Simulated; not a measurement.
**Run report: CdBr2, single-point calculation**

CdBr2 (6 atoms in the cell), computed with DFT PBEsol, scalar-relativistic, plane waves, PAW, no spin polarisation.

The structure derives from an entry of the Crystallography Open Database. It belongs to a series of runs on one base structure; here: formal polarisation by the Berry phase. Figures and captions count atoms from 1; the log counts them from 0 in places.

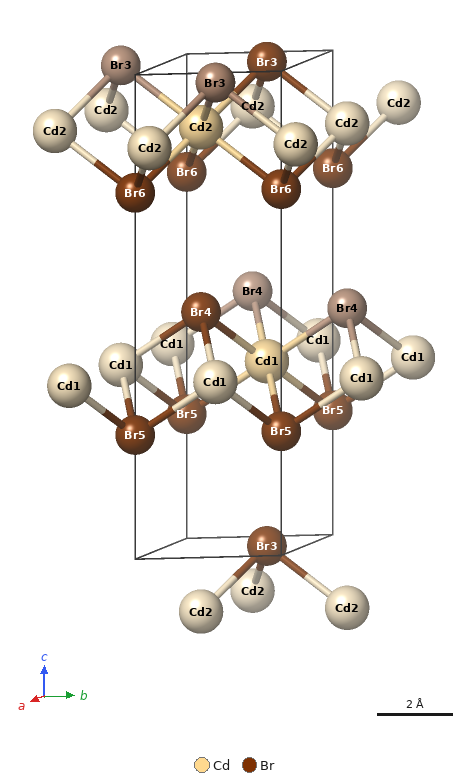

**Figure 1.** The structure as given in the input (ball-and-stick view of the cell of the calculation, seen slightly off an axis; neighbours outside the cell are drawn fainter; atoms are numbered from 1 in the order of the input). An atom can appear more than once, as a periodic image. Near neighbours in the periodic cell (some may lie outside the picture): Cd has 6 Br at 2.77 Å; Br has 3 Cd at 2.77 Å.

Input
```yaml
crystal:
  lattice:
    - [3.9689371515, 0.0, 0.0]
    - [-1.9844685758, 3.4372003992, 0.0]
    - [0.0, 0.0, 13.1180581709]
  atoms:
    - { symbol: Cd, position: [0.3333333333, 0.6666666667, 0.3749938314] }
    - { symbol: Cd, position: [0.6666666667, 0.3333333333, 0.8749938314] }
    - { symbol: Br, position: [0.3333333333, 0.6666666667, -0.0065237913] }
    - { symbol: Br, position: [0.6666666667, 0.3333333333, 0.4934762087] }
    - { symbol: Br, position: [0.0, 0.0, 0.2565299599] }
    - { symbol: Br, position: [0.0, 0.0, 0.7565299599] }
basis:
  ecutwfc: 420
  ecutrho_ratio: 4
kpoints:
  mp_grid: { grid: [8, 8, 4] }
hamiltonian:
  xc: pbesol
scf:
  occupations: { method: fixed }
  convergence: { dr2_threshold: 1.0e-11 }
output:
  forces: true
  stress: true
  eigenvalues: true
  polarization: {}
```

Command:
```bash
dft run input.yaml --threads 8 --pin off --max-ram 15360MiB --backend cpu --events-out ev --progress --plain --runs-dir out
```

Output
```
Engine: dft, aarch64-unknown-linux-gnu
Pseudopotentials: kind: paw
Pseudopotential: Cd, paw, valence charge 20, recommended cutoff 420 eV (normal), Cd.paw
Pseudopotential: Br, paw, valence charge 7, recommended cutoff 420 eV (normal), Br.paw
Functional definition: PBEsol
  exchange = pbesol_x
  correlation = pbesol_c
Crystal: 6 atoms, lattice volume = 178.957 Å³
Basis set: ecut = 420 eV, 3547 PW (Γ), exchange–correlation on 54×54×180 points (8 copies of the dense FFT grid, shifted against one another)
Bands: 41, of which v1, the nominal top of the filled ones, is band 34 counted from 1 (33 counted from 0)
Symmetry: 12 space group operations
Space group: P63mc (ITA 186), of the structure as read, at distance tolerance 5.6e-5 Å
k-points: 30 of 256 (time reversal used)
Non-local potential: Cd, projectors of the file, l = 0: 3, l = 1: 2, l = 2: 2, l = 3: 1
Non-local potential: Br, projectors of the file, l = 0: 2, l = 1: 2, l = 2: 2
PAW form: soft (Blöchl's): semilocal exchange-correlation on the pseudo side does not see the compensation charge
PAW frozen core: Cd, regenerated for the run's functional, and the local potential with it (the file was generated under x = pbe(κ = 0.804, μ = 0.2195149727645171), c = pbe(β = 0.06672455060314922))
PAW frozen core: Br, regenerated for the run's functional, and the local potential with it (the file was generated under x = pbe(κ = 0.804, μ = 0.2195149727645171), c = pbe(β = 0.06672455060314922))
PAW one-centre angular grid: Cd, 590 points (default); XC on 64 Gauss nodes
PAW one-centre angular grid: Br, 110 points (default); XC on 64 Gauss nodes
Initial density: superposition of atomic densities (neutral atoms: chi_scale 0, normalization atom), corrected by the library's trained network
Initial wavefunctions: pseudopotential atomic-orbital guess
Functional: x = pbesol(κ = 0.804, μ = 0.12345679012345678), c = pbesol(β = 0.046)
SCF iter   1: F=—  HF=-27319.168719 eV  |F-HF|=—  |Δ(HF+E_count)|=         —  Δρ=3.33e-3  dr2=1.98e-2  ethr=1.77e-3  ⟨swp⟩=5.7  Hψ=4442  notcnv=0  defer=150
preconditioner: auto → Resta (q_TF=auto, 2.322 Å⁻¹)  ε∞=3.9  [insulator: Δε(μ)=2.830 eV  Ē_g=11.741 eV  n_scr=38 (ndim 8)  ℏωp=20.0 eV  f_vac=0.134  ε∞_Penn≈3.9]
SCF iter   2: F=—  HF=-27319.163969 eV  |F-HF|=—  |Δ(HF+E_count)|=   4.75e-3  Δρ=1.42e-3  dr2=5.51e-3  ethr=2.91e-5  ⟨swp⟩=3.0  Hψ=2727  notcnv=0  defer=150
SCF iter   3: F=—  HF=-27319.162912 eV  |F-HF|=—  |Δ(HF+E_count)|=   1.06e-3  Δρ=4.55e-4  dr2=3.15e-4  ethr=8.11e-6  ⟨swp⟩=2.0  Hψ=1581  notcnv=0  defer=150
SCF iter   4: F=—  HF=-27319.162929 eV  |F-HF|=—  |Δ(HF+E_count)|=   1.71e-5  Δρ=1.59e-4  dr2=3.63e-5  ethr=4.64e-7  ⟨swp⟩=3.0  Hψ=2428  notcnv=0  defer=150
SCF iter   5: F=—  HF=-27319.162957 eV  |F-HF|=—  |Δ(HF+E_count)|=   2.81e-5  Δρ=3.58e-5  dr2=5.03e-6  ethr=5.34e-8  ⟨swp⟩=2.0  Hψ=1516  notcnv=0  defer=143
SCF iter   6: F=—  HF=-27319.162967 eV  |F-HF|=—  |Δ(HF+E_count)|=   9.80e-6  Δρ=1.05e-5  dr2=2.39e-7  ethr=7.39e-9  ⟨swp⟩=2.1  Hψ=1873  notcnv=0  defer=118
SCF iter   7: F=—  HF=-27319.162967 eV  |F-HF|=—  |Δ(HF+E_count)|=   1.06e-7  Δρ=1.67e-6  dr2=7.93e-9  ethr=3.51e-10  ⟨swp⟩=2.0  Hψ=1759  notcnv=0  defer=119
SCF iter   8: F=—  HF=-27319.162967 eV  |F-HF|=—  |Δ(HF+E_count)|=   6.42e-9  Δρ=4.03e-7  dr2=4.67e-10  ethr=1.17e-11  ⟨swp⟩=2.0  Hψ=1936  notcnv=0  defer=119
SCF iter   9: F=—  HF=-27319.162967 eV  |F-HF|=—  |Δ(HF+E_count)|=  2.98e-10  Δρ=1.08e-7  dr2=2.77e-11  ethr=1.00e-12  ⟨swp⟩=2.0  Hψ=1521  notcnv=0  defer=119
SCF iter  10: F=-27319.162967 eV  HF=-27319.162967 eV  |F-HF|=3.64e-12  |Δ(HF+E_count)|=  4.37e-11  Δρ=2.44e-8  dr2=1.39e-12  ethr=1.00e-12  ⟨swp⟩=16.8  Hψ=8540  notcnv=0
SCF 1 converged in 10 iterations: F = -27319.162967 eV  dr2 = 1.39e-12
  greatest PAW one-centre occupation: 1.000 electrons in one spin orbital (limit 2), on the Cd atom at site 1 (counted from 0), in its partial waves of l = 0
```

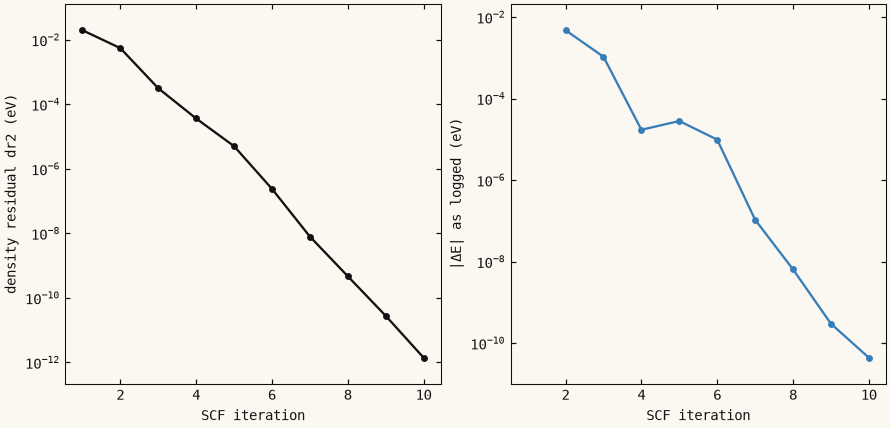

**Figure 2.** Convergence of the self-consistent field: density residual dr2 and size of the energy change against the SCF iteration. The residual falls at every step.

```
NSCF: frozen V_eff on 33 k-points
SCF converged after 10 iterations
Free energy (F): -27319.162967 eV
Harris-Foulkes:  -27319.162967 eV  (|F-HF|=3.64e-12)
Internal energy: -27319.162967 eV  (E = F + TS)
E sigma→0 (E₀):  -27319.162967 eV
Fermi energy:    3.726047 eV
--- Per-component energies (eV) ---
  E_band       = -1165.869814
  E_kinetic    = 1541.766982
  E_local      = -10844.956283  (includes V_loc(G=0)·N_el)
  E_nonlocal   = 358.757392
  E_hartree    = 4881.918396
  E_xc         = -1394.523678
  E_vxc        = -854.201924  (∫ρ·V_xc dr)
  E_paw        = -16842.552552  (= ΣΔE_a)
  E_vpaw       = -1131.072822  (= ΣTr[D̂ρ^β])
  E_aug_tail   = 0.000024  (compensation charges beyond the density's cutoff)
  E_ewald      = -5020.626248
  E_core_change = 1.053001  (= ΣΔE_core)
  E_smearing   = -0.000000  (= −TS)
  E_closure    = 0.000000  (closes the sum)
  Σ components = -27319.162967   (vs F -27319.162967, Δ=0.00e0)
--- Forces (eV/Å), atoms counted from 1 ---
  atom   1  Cd     0.00000000     0.00000000    -0.00002072
  atom   2  Cd    -0.00000000    -0.00000000    -0.00002072
  atom   3  Br    -0.00000000    -0.00000000    -0.00003379
  atom   4  Br     0.00000000     0.00000000    -0.00003379
  atom   5  Br    -0.00000000    -0.00000000     0.00005483
  atom   6  Br     0.00000000     0.00000000     0.00005483
  max |Σ_I F_I| component: 6.33e-7 eV/Å
--- Stress (GPa, compression-positive) ---
       -0.002129      -0.000000      -0.000000
       -0.000000      -0.002129       0.000000
        0.000000      -0.000000      -0.003907
  P = ⅓ Tr σ = -0.0027 GPa (-0.027 kbar)
--- Band table (eV; the first three rows and the last of 30) ---
  k-point 0: bands = ["-96.8348", "-96.8348", "-57.9449", "-57.9449", "-57.9449", "-57.9449", "-57.9433", "-57.9433", "-10.1017", "-10.0158", "-9.6415", "-9.5366", "-3.2125", "-3.2125", "-3.2117", "-3.2117", "-3.0689", "-3.0493", "-2.8869", "-2.8869", "-2.8868", "-2.8868", "0.3390", "0.7865", "2.4228", "3.2051", "3.2051", "3.2720", "3.2720", "3.4146", "3.6540", "3.6540", "3.7260", "3.7260", "6.5804", "7.6549", "8.9268", "8.9901", "11.7573", "11.7573", "11.8387"]
  k-point 1: bands = ["-96.8348", "-96.8348", "-57.9449", "-57.9449", "-57.9449", "-57.9449", "-57.9433", "-57.9433", "-10.0911", "-10.0311", "-9.6234", "-9.5499", "-3.2124", "-3.2124", "-3.2118", "-3.2118", "-3.0660", "-3.0521", "-2.8869", "-2.8869", "-2.8869", "-2.8869", "0.3897", "0.6991", "2.5754", "3.2137", "3.2137", "3.2607", "3.2607", "3.2648", "3.6660", "3.6660", "3.7167", "3.7167", "6.7423", "7.4906", "8.9526", "8.9912", "11.7693", "11.7693", "11.8269"]
  k-point 2: bands = ["-96.8348", "-96.8348", "-57.9449", "-57.9449", "-57.9449", "-57.9449", "-57.9433", "-57.9433", "-10.0634", "-10.0634", "-9.5844", "-9.5844", "-3.2121", "-3.2121", "-3.2121", "-3.2121", "-3.0590", "-3.0590", "-2.8869", "-2.8869", "-2.8869", "-2.8869", "0.5276", "0.5276", "2.9208", "2.9208", "3.2359", "3.2359", "3.2359", "3.2359", "3.6927", "3.6927", "3.6927", "3.6927", "7.1159", "7.1159", "8.9838", "8.9838", "11.7983", "11.7983", "11.7983"]
  k-point 29: bands = ["-96.8347", "-96.8347", "-57.9456", "-57.9456", "-57.9454", "-57.9454", "-57.9432", "-57.9432", "-9.5243", "-9.5243", "-9.5108", "-9.5108", "-3.0477", "-3.0477", "-2.9925", "-2.9925", "-2.9046", "-2.9046", "-2.8545", "-2.8545", "-2.8286", "-2.8286", "0.1714", "0.1714", "1.2283", "1.2283", "1.5535", "1.5535", "1.9370", "1.9370", "3.1497", "3.1497", "3.3711", "3.3711", "8.0865", "8.0865", "10.8537", "10.8537", "11.2639", "11.2639", "12.4074"]
--- Formal polarisation (Berry phase): one branch of a lattice of values; only differences between neighbouring runs are physical ---
  axis  mesh            electronic          ionic      p = total  spread (rad)  least overlap  resolved gap  δp at fixed H ≤   (phases in cycles; p mod 1; gap in eV; gap and δp judge the states as solved, not the mesh's step, its correction or the SCF's stop)
  b1    8×8×4          -0.00000000    27.00000000    27.00000000      0.000000         0.9251        2.8544           1.8e-5
  b2    8×8×4          -0.00000000    27.00000000    27.00000000      0.000000         0.9251        2.8544           1.8e-5
  b3    8×8×4          -0.49992990    35.49983962    34.99990972      0.003003         0.9751        2.8544           6.0e-6
  quantum along a1:   0.02217816 e/Å² =    35.533336 µC/cm²
  quantum along a2:   0.02217816 e/Å² =    35.533336 µC/cm²
  quantum along a3:   0.07330286 e/Å² =   117.444131 µC/cm²
  P = (  0.29940522,   0.51858505,   2.56559351) e/Å² = (  479.700042,   830.864845,  4110.533977) µC/cm²  (mod the quanta)
```

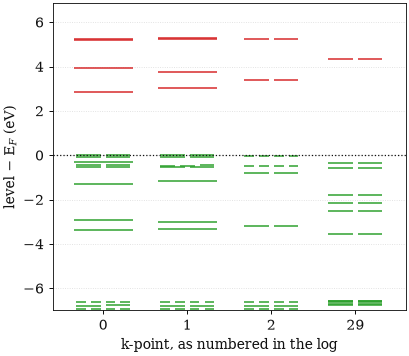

**Figure 3.** Kohn–Sham levels near the Fermi level (dotted) at the few k-points that the log prints; levels within 0.02 eV of each other stand side by side. Among these points the highest filled and lowest empty levels are 2.85 eV apart, which is the gap on the mesh.

Results in brief

- outcome: converged
- space group (tolerance 0.01 Å): P6₃mc (186)
- electrons treated: 68
- free energy: −27319.1630 eV
- Fermi energy: 3.726 eV
- gap on the k-point mesh: 2.85 eV
- pressure: 0.00 GPa
- largest force (length of the vector): under 0.001 eV/Å
- hardware: 8 threads of Arm Neoverse V1, 24 GiB of memory available, shared host
- wall time: 10 s (CPU time 67 s)
- peak memory: 1 GiB
